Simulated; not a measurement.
**The AlP/InP superlattice along [001]: levels across the interface**

Wanted: how the levels line up in the AlP/InP superlattice along [001]. Spin–orbit coupling is left out of the bands throughout.

Method: DFT, LDA, plane-wave PAW, scalar-relativistic; PAW set soft_1.

**1. The structure**

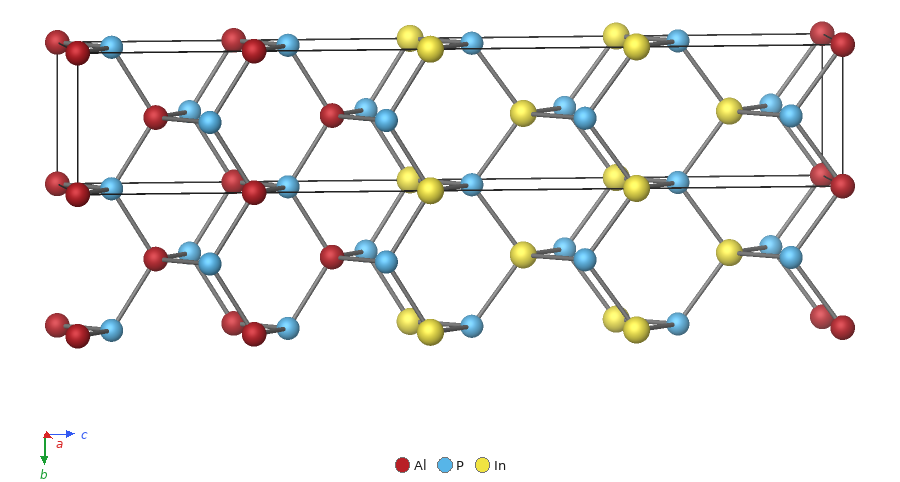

Start, viewed from the side, with the c axis across the page; aluminium red, phosphorus blue, indium yellow. 1×2×1 cells are drawn. Some periodic images of atoms are drawn too.

The cell holds 16 atoms: 4 Al, 8 P and 4 In. Its edges and angles: a = 4.072 Å, b = 4.072 Å, c = 22.173 Å, α = 90.0°, β = 90.0°, γ = 90.0°. It derives from AlP and InP. How the cell was made: superlattice; lower half AlP; upper half InP; 8 atomic planes a side; in-plane lattice 5.7585 Å as the cubic edge; in-plane lattice (Å): 5.7585. The structure's axis is c.

**2. Relaxing the atoms**

Atoms near a foreign or missing neighbour move off the ideal sites, so they are relaxed first.

Input file input.yaml:

```yaml
crystal:
  lattice:
    - [4.0718743995, 0.0, 0.0]
    - [0.0, 4.0718743995, 0.0]
    - [0.0, 0.0, 22.173]
  atoms:
    - { symbol: Al, position: [0.0, 0.0, 0.0] }
    - { symbol: P, position: [0.5, 0.0, 0.0576461237] }
    - { symbol: Al, position: [0.5, 0.5, 0.1152922473] }
    - { symbol: P, position: [0.0, 0.5, 0.172938371] }
    - { symbol: Al, position: [0.0, 0.0, 0.2305844947] }
    - { symbol: P, position: [0.5, 0.0, 0.2882306183] }
    - { symbol: Al, position: [0.5, 0.5, 0.345876742] }
    - { symbol: P, position: [0.0, 0.5, 0.4035228656] }
    - { symbol: In, position: [0.0, 0.0, 0.4611689893] }
    - { symbol: P, position: [0.5, 0.0, 0.5285228656] }
    - { symbol: In, position: [0.5, 0.5, 0.595876742] }
    - { symbol: P, position: [0.0, 0.5, 0.6632306183] }
    - { symbol: In, position: [0.0, 0.0, 0.7305844947] }
    - { symbol: P, position: [0.5, 0.0, 0.797938371] }
    - { symbol: In, position: [0.5, 0.5, 0.8652922473] }
    - { symbol: P, position: [0.0, 0.5, 0.9326461237] }
kpoints:
  mp_grid: { grid: [6, 6, 2] }
scf:
  occupations: { method: fermi_dirac, width: 0.02 }
  n_extra_bands: 16
hamiltonian:
  xc: lda
  pseudopotentials: { kind: paw, paw: { folder: soft_1 }, xc_functional: pbe }
output:
  forces: true
relax:
  f_tol: 0.03
  max_steps: 40
  cell: { fix: [a, b, angles] }
```

On the command line:

```bash
$ dft run input.yaml --threads 4 --pin off --max-ram 11264MiB --backend cpu --events-out ev --progress --plain --runs-dir out
```

Numbers of over 12 decimals in the logs are rounded to 6 here.

Log:

```text
scf.n_extra_bands = 16 over 52 filled bands (N_el = 104.0): the run solves 68 bands
Engine: dft, x86_64-unknown-linux-gnu
Pseudopotentials: kind: paw
Pseudopotential: Al, paw, valence charge 3, recommended cutoff 420 eV (normal), soft_1/Al.paw
Pseudopotential: P, paw, valence charge 5, recommended cutoff 420 eV (normal), soft_1/P.paw
Pseudopotential: In, paw, valence charge 13, recommended cutoff 420 eV (normal), soft_1/In.paw
Functional definition: SPW92
  exchange = slater_x
  correlation = pw_c
Crystal: 16 atoms, lattice volume = 367.632 Å³
Basis set: ecut = 420 eV, 7195 PW (Γ)
Bands: 68, of which v1, the nominal top of the filled ones, is band 52 counted from 1 (51 counted from 0)
Symmetry: 4 space group operations
Space group: Pmm2 (ITA 25), of the structure as read, at distance tolerance 7.2e-5 Å
k-points: 32 of 72
Non-local potential: Al, projectors of the file, l = 0: 2, l = 1: 2, l = 2: 1
Non-local potential: P, projectors of the file, l = 0: 2, l = 1: 2, l = 2: 1
Non-local potential: In, projectors of the file, l = 0: 2, l = 1: 2, l = 2: 2, l = 3: 1
PAW form: soft (Blöchl's): semilocal exchange-correlation on the pseudo side does not see the compensation charge
PAW frozen core: Al, regenerated for the run's functional, and the local potential with it (the file was generated under x = pbe(κ = 0.804, μ = 0.219515), c = pbe(β = 0.066725))
PAW frozen core: P, regenerated for the run's functional, and the local potential with it (the file was generated under x = pbe(κ = 0.804, μ = 0.219515), c = pbe(β = 0.066725))
PAW frozen core: In, regenerated for the run's functional, and the local potential with it (the file was generated under x = pbe(κ = 0.804, μ = 0.219515), c = pbe(β = 0.066725))
PAW one-centre angular grid: Al, 110 points (default); XC on 64 Gauss nodes
PAW one-centre angular grid: P, 110 points (default); XC on 64 Gauss nodes
PAW one-centre angular grid: In, 590 points (default); XC on 64 Gauss nodes
Initial density: superposition of atomic densities (chi_scale 0.1, normalization cell, long waves kept (reshape's long-wave potential 0.52 eV rms))
Initial wavefunctions: pseudopotential atomic-orbital guess
Functional: x = slater, c = lda
SCF iter   1: F=—  HF=-29696.351401 eV  |F-HF|=—  |Δ(HF+E_count)|=         —  Δρ=3.75e-2  dr2=8.37e0  ethr=3.10e-3  ⟨swp⟩=9.7  Hψ=11480  notcnv=0  defer=26
preconditioner: auto → Resta (q_TF=auto, 2.211 Å⁻¹)  ε∞=3.8  [insulator: Δε(μ)=1.422 eV  Ē_g=11.804 eV  σ=0.020 eV  W_gap=1.00  n_scr=70 (ndim 8)  ℏωp=19.8 eV  f_vac=0.000  D(μ)=0.00/eV (n_scr^D=0)  ε∞_Penn≈3.8]
SCF iter   2: F=—  HF=-29694.422822 eV  |F-HF|=—  |Δ(HF+E_count)|=    1.93e0  Δρ=2.05e-2  dr2=2.17e0  ethr=3.10e-3  ⟨swp⟩=2.5  Hψ=3491  notcnv=0  defer=273
SCF iter   3: F=—  HF=-29693.821879 eV  |F-HF|=—  |Δ(HF+E_count)|=   6.01e-1  Δρ=2.64e-3  dr2=3.32e-2  ethr=2.08e-3  ⟨swp⟩=3.3  Hψ=3188  notcnv=0  defer=274
SCF iter   4: F=—  HF=-29693.822360 eV  |F-HF|=—  |Δ(HF+E_count)|=   4.82e-4  Δρ=8.22e-4  dr2=3.08e-3  ethr=3.19e-5  ⟨swp⟩=3.3  Hψ=4607  notcnv=0  defer=272
SCF iter   5: F=—  HF=-29693.822334 eV  |F-HF|=—  |Δ(HF+E_count)|=   2.59e-5  Δρ=2.53e-4  dr2=2.48e-4  ethr=2.96e-6  ⟨swp⟩=2.0  Hψ=3584  notcnv=0  defer=272
SCF iter   6: F=—  HF=-29693.822418 eV  |F-HF|=—  |Δ(HF+E_count)|=   8.40e-5  Δρ=3.47e-5  dr2=5.95e-6  ethr=2.39e-7  ⟨swp⟩=2.9  Hψ=3637  notcnv=0  defer=272
SCF iter   7: F=—  HF=-29693.822528 eV  |F-HF|=—  |Δ(HF+E_count)|=   1.10e-4  Δρ=6.82e-6  dr2=5.47e-7  ethr=5.72e-9  ⟨swp⟩=2.6  Hψ=3671  notcnv=0  defer=272
SCF iter   8: F=-29693.822528 eV  HF=-29693.822528 eV  |F-HF|=1.65e-8  |Δ(HF+E_count)|=   3.29e-8  Δρ=2.21e-6  dr2=2.78e-8  ethr=9.62e-11  ⟨swp⟩=5.6  Hψ=7584  notcnv=0
SCF 1 converged in 8 iterations: F = -29693.822528 eV  dr2 = 2.78e-8
  greatest PAW one-centre occupation: 0.982 electrons in one spin orbital (limit 2), on the In atom at site 14 (counted from 0), in its partial waves of l = 2
relax step   1: F+E_penalty+E_count = -29693.82252810 eV  Δ(F+E_penalty+E_count) = +0.000e0 eV  max|allowed force component| = 1.508e0 eV/Å  Δτ_max = 0.0000 Å  P = -2.084 GPa  Ω = 367.632 Å³  fix = [a, b, alpha, beta, gamma]  reactions: a -2.977, b -2.209 GPa  (8 SCF iters, dr2 threshold 1.00e-7 eV, accepted)
Crystal: 16 atoms, lattice volume = 362.550 Å³
Basis set: ecut = 420 eV, 7113 PW (Γ)
Initial density: handed on by an earlier stage of this run
Initial wavefunctions: those handed on with the density
iter 1 solved again at ethr=3.10e-4 eV; its pass at ethr=3.10e-3 eV (dr2=3.23e-1 eV) is discarded
SCF iter   1: F=—  HF=-29694.224373 eV  |F-HF|=—  |Δ(HF+E_count)|=         —  Δρ=9.64e-3  dr2=3.35e-1  ethr=3.10e-4  ⟨swp⟩=4.2  Hψ=12904  notcnv=0  defer=5
preconditioner: auto → Resta (q_TF=auto, 2.216 Å⁻¹)  ε∞=3.9  [insulator: Δε(μ)=0.847 eV  Ē_g=11.691 eV  σ=0.020 eV  W_gap=1.00  n_scr=70 (ndim 8)  ℏωp=19.9 eV  f_vac=0.000  D(μ)=0.00/eV (n_scr^D=0)  ε∞_Penn≈3.9]
SCF iter   2: F=—  HF=-29694.166738 eV  |F-HF|=—  |Δ(HF+E_count)|=   5.76e-2  Δρ=5.07e-3  dr2=7.84e-2  ethr=3.10e-4  ⟨swp⟩=4.2  Hψ=2832  notcnv=0  defer=8
SCF iter   3: F=—  HF=-29694.150793 eV  |F-HF|=—  |Δ(HF+E_count)|=   1.59e-2  Δρ=6.95e-4  dr2=2.88e-3  ethr=7.53e-5  ⟨swp⟩=4.2  Hψ=3782  notcnv=0  defer=48
SCF iter   4: F=—  HF=-29694.150600 eV  |F-HF|=—  |Δ(HF+E_count)|=   1.93e-4  Δρ=1.41e-4  dr2=2.07e-4  ethr=2.77e-6  ⟨swp⟩=2.7  Hψ=3433  notcnv=0  defer=58
SCF iter   5: F=—  HF=-29694.150676 eV  |F-HF|=—  |Δ(HF+E_count)|=   7.63e-5  Δρ=4.76e-5  dr2=9.13e-6  ethr=1.99e-7  ⟨swp⟩=2.1  Hψ=3640  notcnv=0  defer=58
SCF iter   6: F=-29694.150676 eV  HF=-29694.150677 eV  |F-HF|=6.27e-7  |Δ(HF+E_count)|=   5.39e-7  Δρ=1.44e-5  dr2=9.15e-7  ethr=1.54e-9  ⟨swp⟩=6.2  Hψ=8516  notcnv=0
SCF 2 converged in 6 iterations: F = -29694.150676 eV  dr2 = 9.15e-7
  greatest PAW one-centre occupation: 0.982 electrons in one spin orbital (limit 2), on the In atom at site 8 (counted from 0), in its partial waves of l = 2
relax step   2: F+E_penalty+E_count = -29694.15067620 eV  Δ(F+E_penalty+E_count) = -3.281e-1 eV  max|allowed force component| = 3.687e-1 eV/Å  Δτ_max = 0.1648 Å  P = -1.410 GPa  Ω = 362.550 Å³  energy of the carried Pulay correction = +4.974e-4 eV  fix = [a, b, alpha, beta, gamma]  reactions: a -2.291, b -2.115 GPa  (6 SCF iters, dr2 threshold 1.60e-6 eV, accepted)
Crystal: 16 atoms, lattice volume = 363.031 Å³
Basis set: ecut = 420 eV, 7129 PW (Γ)
iter 1 solved again at ethr=9.68e-6 eV; its pass at ethr=3.10e-3 eV (dr2=1.01e-2 eV) is discarded
[...]
SCF 3 converged in 6 iterations: F = -29694.166102 eV  dr2 = 2.74e-8
  greatest PAW one-centre occupation: 0.982 electrons in one spin orbital (limit 2), on the In atom at site 12 (counted from 0), in its partial waves of l = 2
relax step   3: F+E_penalty+E_count = -29694.16610205 eV  Δ(F+E_penalty+E_count) = -1.543e-2 eV  max|allowed force component| = 3.163e-2 eV/Å  Δτ_max = 0.0517 Å  P = -1.516 GPa  Ω = 363.031 Å³  energy of the carried Pulay correction = +4.499e-4 eV  fix = [a, b, alpha, beta, gamma]  reactions: a -2.305, b -2.284 GPa  (6 SCF iters, dr2 threshold 1.60e-6 eV, accepted)
[...]
relax step   4: F+E_penalty+E_count = -29694.16620370 eV  Δ(F+E_penalty+E_count) = -1.017e-4 eV  max|allowed force component| = 1.275e-3 eV/Å  Δτ_max = 0.0030 Å  P = -1.545 GPa  Ω = 363.187 Å³  energy of the carried Pulay correction = +4.346e-4 eV  fix = [a, b, alpha, beta, gamma]  reactions: a -2.320, b -2.319 GPa  (6 SCF iters, dr2 threshold 6.25e-8 eV, accepted)
Initial wavefunctions: pseudopotential atomic-orbital guess (no wavefunctions were taken with the density)
iter 1 solved again at ethr=1.28e-6 eV; its pass at ethr=3.10e-3 eV (dr2=1.33e-3 eV) is discarded
SCF iter   1: F=—  HF=-29694.165693 eV  |F-HF|=—  |Δ(HF+E_count)|=         —  Δρ=1.07e-5  dr2=6.58e-8  ethr=1.28e-6  ⟨swp⟩=4.5  Hψ=18086  notcnv=0
eigensolver tolerance schedule: the retry pair's looser diagonalisation over-reported the residual by 20260.27 of it (diagonalisation noise at an unbounded share of the residual, at the tolerance the schedule requests for it); recorded, not acted on — ethr = c·dr2/N_el stays at c = 1.0e-1
preconditioner: auto → Resta (q_TF=auto, 2.215 Å⁻¹)  ε∞=3.9  [insulator: Δε(μ)=0.957 eV  Ē_g=11.711 eV  σ=0.020 eV  W_gap=1.00  n_scr=70 (ndim 8)  ℏωp=19.9 eV  f_vac=0.000  D(μ)=0.00/eV (n_scr^D=0)  ε∞_Penn≈3.9]
SCF iter   2: F=—  HF=-29694.165803 eV  |F-HF|=—  |Δ(HF+E_count)|=   1.10e-4  Δρ=5.22e-6  dr2=1.74e-8  ethr=6.32e-11  ⟨swp⟩=4.3  Hψ=6064  notcnv=0
SCF iter   3: F=—  HF=-29694.165803 eV  |F-HF|=—  |Δ(HF+E_count)|=   1.54e-8  Δρ=1.44e-6  dr2=1.41e-9  ethr=1.67e-11  ⟨swp⟩=2.3  Hψ=3045  notcnv=0
iter 4 did not close the SCF: its close was put off for the readings that it lacked (scf_convergence_deferred on its scf_iter line)
SCF iter   4: F=-29694.165803 eV  HF=-29694.165803 eV  |F-HF|=1.46e-11  |Δ(HF+E_count)|=   1.00e-9  Δρ=1.15e-7  dr2=2.22e-11  ethr=1.35e-12  ⟨swp⟩=2.2  Hψ=3445  notcnv=0
iter 5 did not close the SCF: its close was put off for the readings that it lacked (scf_convergence_deferred on its scf_iter line)
SCF iter   5: F=-29694.165803 eV  HF=-29694.165803 eV  |F-HF|=7.28e-12  |Δ(HF+E_count)|=  3.64e-12  Δρ=3.43e-8  dr2=3.84e-12  ethr=1.00e-12  ⟨swp⟩=1.1  Hψ=2178  notcnv=0
iter 6 did not close the SCF: its close was put off for the readings that it lacked (scf_convergence_deferred on its scf_iter line)
SCF iter   6: F=-29694.165803 eV  HF=-29694.165803 eV  |F-HF|=7.28e-12  |Δ(HF+E_count)|=  7.28e-12  Δρ=3.33e-9  dr2=5.18e-14  ethr=1.00e-12  ⟨swp⟩=1.0  Hψ=2177  notcnv=0
iter 7 did not close the SCF: its close was put off for the readings that it lacked (scf_convergence_deferred on its scf_iter line)
SCF iter   7: F=-29694.165803 eV  HF=-29694.165803 eV  |F-HF|=7.28e-12  |Δ(HF+E_count)|=  7.28e-12  Δρ=1.15e-9  dr2=7.60e-15  ethr=1.00e-12  ⟨swp⟩=1.1  Hψ=2194  notcnv=0
SCF iter   8: F=-29694.165803 eV  HF=-29694.165803 eV  |F-HF|=0.00e0  |Δ(HF+E_count)|=    0.00e0  Δρ=4.94e-10  dr2=1.13e-15  ethr=1.00e-12  ⟨swp⟩=2.1  Hψ=5195  notcnv=0
SCF 5 converged in 8 iterations: F = -29694.165803 eV  dr2 = 1.13e-15
relax step   5: F+E_penalty+E_count = -29694.16580293 eV  Δ(F+E_penalty+E_count) = +4.008e-4 eV  max|allowed force component| = 1.271e-3 eV/Å  Δτ_max = 0.0000 Å  P = -1.547 GPa  Ω = 363.187 Å³  fix = [a, b, alpha, beta, gamma]  reactions: a -2.320, b -2.320 GPa  stress off target by 2.74e-4 GPa on what of the cell is left free  SCF on the basis re-selected at this cell (its energy is not comparable with the rows above)  (8 SCF iters)
basis re-selected at this cell: Δ(F+E_penalty+E_count) = +4.008e-4 eV, ΔP = -0.001 GPa vs the last step (what re-selecting the basis moved, of the pressure what is left beyond the Pulay correction that the steps carried, after the strain that the cell walked since its last selection, with what the two solves' SCF thresholds leave and, on support functions, any second-order correction that the steps lacked; it is no m [...]
SCF converged after 8 iterations
Free energy (F): -29694.165803 eV
Harris-Foulkes:  -29694.165803 eV  (|F-HF|=0.00e0)
Internal energy: -29694.165803 eV  (E = F + TS)
E sigma→0 (E₀):  -29694.165803 eV
Fermi energy:    6.541531 eV
--- Per-component energies (eV) ---
  E_band       = -228.917695
  E_kinetic    = 1522.094321
  E_local      = -11050.816058  (includes V_loc(G=0)·N_el)
  E_nonlocal   = 1632.547944
  E_hartree    = 4918.400268
  E_xc         = -1294.410259
  E_vxc        = -969.516009  (∫ρ·V_xc dr)
  E_paw        = -22294.938103  (= ΣΔE_a)
  E_vpaw       = -1200.028753  (= ΣTr[D̂ρ^β])
  E_aug_tail   = 0.000321  (compensation charges beyond the density's cutoff)
  E_ewald      = -3129.344055
  E_core_change = 2.299818  (= ΣΔE_core)
  E_smearing   = -0.000000  (= −TS)
  E_closure    = -0.000000  (closes the sum)
  Σ components = -29694.165803   (vs F -29694.165803, Δ=0.00e0)
--- Forces (eV/Å), atoms counted from 1 ---
  atom   1  Al     0.00000000    -0.00000000    -0.00026462
  atom   2  P      0.00000000    -0.00000000    -0.00034320
  atom   3  Al    -0.00000000     0.00000000     0.00084345
  atom   4  P      0.00000000    -0.00000000    -0.00012046
  atom   5  Al     0.00000000    -0.00000000    -0.00003611
  atom   6  P     -0.00000000     0.00000000     0.00057586
  atom   7  Al    -0.00000000     0.00000000     0.00014716
  atom   8  P      0.00000000    -0.00000000    -0.00004122
  atom   9  In     0.00000000    -0.00000000    -0.00010148
  atom  10  P     -0.00000000     0.00000000     0.00061114
  atom  11  In     0.00000000    -0.00000000    -0.00049491
  atom  12  P      0.00000000    -0.00000000    -0.00035071
  atom  13  In    -0.00000000     0.00000000     0.00075188
  atom  14  P      0.00000000    -0.00000000    -0.00127231
  atom  15  In    -0.00000000     0.00000000     0.00024546
  atom  16  P      0.00000000    -0.00000000    -0.00016507
  max |Σ_I F_I| component: 1.51e-5 eV/Å
--- Stress (GPa, compression-positive) ---
       -2.320412       0.000000       0.000000
        0.000000      -2.319526      -0.000000
        0.000000      -0.000000      -0.000274
  P = ⅓ Tr σ = -1.5467 GPa (-15.467 kbar)
--- Relaxed structure (4 steps of the walk, 4 accepted, 1 SCFs on fresh bases) ---
  F+E_penalty+E_count = -29694.16580293 eV   max|allowed force component| = 1.271e-3 eV/Å   (the final SCF, on the basis selected at the relaxed cell)
  cell:  # Å, volume = 363.1872 Å³
    - [4.0718743995, 0, 0]
    - [0, 4.0718743995, 0]
    - [0, 0, 21.904928]
  atoms:
    - { symbol: Al, position: [-4.713020067723104e-18, 0, -0.00519718] }
    - { symbol: P, position: [0.5, 0, 0.052519] }
    - { symbol: Al, position: [0.5, 0.5, 0.110293] }
    - { symbol: P, position: [-4.4076969093531505e-18, 0.5, 0.168078] }
    - { symbol: Al, position: [-4.2828036842231115e-18, 0, 0.225862] }
    - { symbol: P, position: [0.5, 0, 0.283640] }
    - { symbol: Al, position: [0.5, 0.5, 0.341362] }
    - { symbol: P, position: [-4.861847927149719e-18, 0.5, 0.398162] }
    - { symbol: In, position: [4.5118077768600195e-18, 0, 0.466144] }
    - { symbol: P, position: [0.5, 0, 0.533446] }
    - { symbol: In, position: [0.5, 0.5, 0.600765] }
    - { symbol: P, position: [4.407827665648918e-18, 0.5, 0.668091] }
    - { symbol: In, position: [4.3795842518338965e-18, 0, 0.735414] }
    - { symbol: P, position: [0.5, 0, 0.802734] }
    - { symbol: In, position: [0.5, 0.5, 0.870030] }
    - { symbol: P, position: [4.863708689587992e-18, 0.5, 0.938009] }
```

It took 49 s on 4 threads of Intel Xeon Platinum 8488C (Sapphire Rapids), shared host; peak memory 1.2 GiB.

Step by step:

```
step  energy less that of the first step (eV)  largest force component (eV/Å)  pressure (GPa)  volume (Å³)
   1                                   0.0000                          1.5078           -2.08       367.63
   2                                  -0.3281                          0.3687           -1.41       362.55
   3                                  -0.3436                          0.0316           -1.52       363.03
   4                                  -0.3437                          0.0013           -1.55       363.19
  5*                                  -0.3433                          0.0013           -1.55       363.19
```

Relaxation steps marked * repeat the geometry before them on a plane-wave basis chosen anew for their cell, so energy and pressure can jump there.

The run keeps the 4 symmetry operations that it works with, so distortions that break them were not tested.

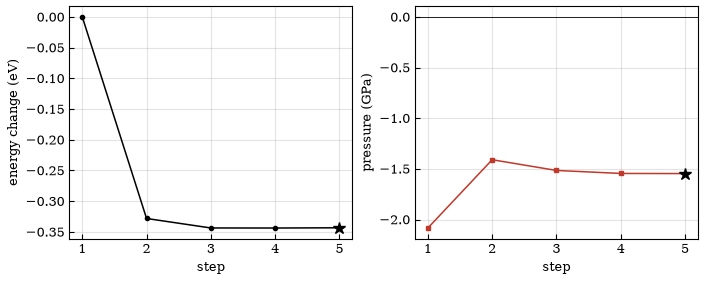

Energy and pressure along the relaxation. Stars mark steps on a basis chosen anew.

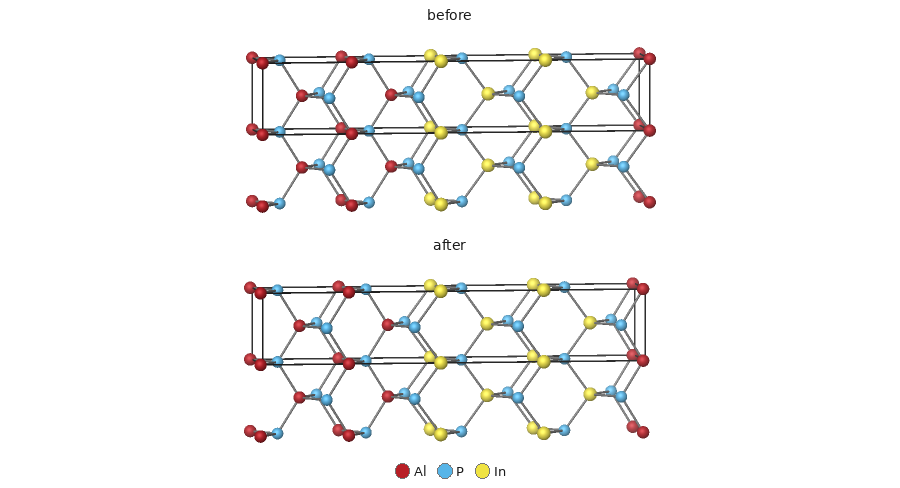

The structure before and after the relaxation, drawn at the same scale.

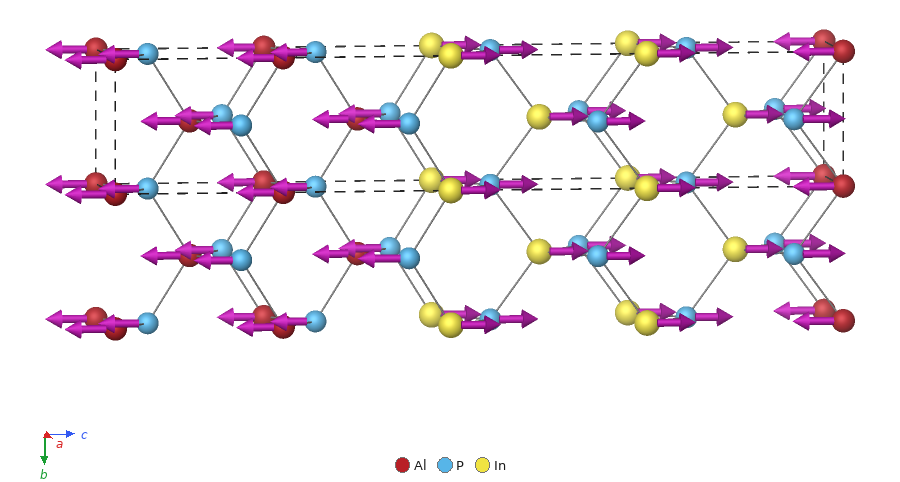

Displacements in the relaxation, exaggerated, measured against the changing cell; the longest in the cell stands for 0.12 Å. 1×2×1 cells are drawn. Some periodic images of atoms are drawn too.

```
     cell as run  before   after  change
           a (Å)   4.072   4.072  +0.0 %
           b (Å)   4.072   4.072  +0.0 %
           c (Å)  22.173  21.905  -1.2 %
volume (Å³/atom)   22.98   22.70  -1.2 %
```

The atoms that moved most (Å, as changes of fractional coordinates times the final cell):

```
atom     dx     dy      dz  length
 P16  0.000  0.000   0.117   0.117
  P8  0.000  0.000  -0.117   0.117
 Al1  0.000  0.000  -0.114   0.114
  P2  0.000  0.000  -0.112   0.112
 Al3  0.000  0.000  -0.110   0.110
 In9  0.000  0.000   0.109   0.109
 P10  0.000  0.000   0.108   0.108
In11  0.000  0.000   0.107   0.107
```

This step gave:

```yaml
free_energy: -29694.1658 eV
fermi_energy: 6.542 eV
gap_by_band_count: 0.9570 eV
symmetry_operations: 4
pressure: -1.547 GPa
```

The relaxation ends with a largest force component of 0.0013 eV/Å.

(Continued in part 2 of 3.)

[Logs are printed without paths, hosts, clocks, repeated set-up lines and the standing remarks that a program may print on its own settings, such as how far it seeks lower states.]

[Hosts, paths, dates, database ids (printed as entryN), source tags and the programs' standing remarks are cut or masked in the printed files.]

[Maps of the electrostatic potential energy from the program leave out the sawtooth potential of an applied field or a dipole correction, so their vacuum need not be flat; work functions include it.]
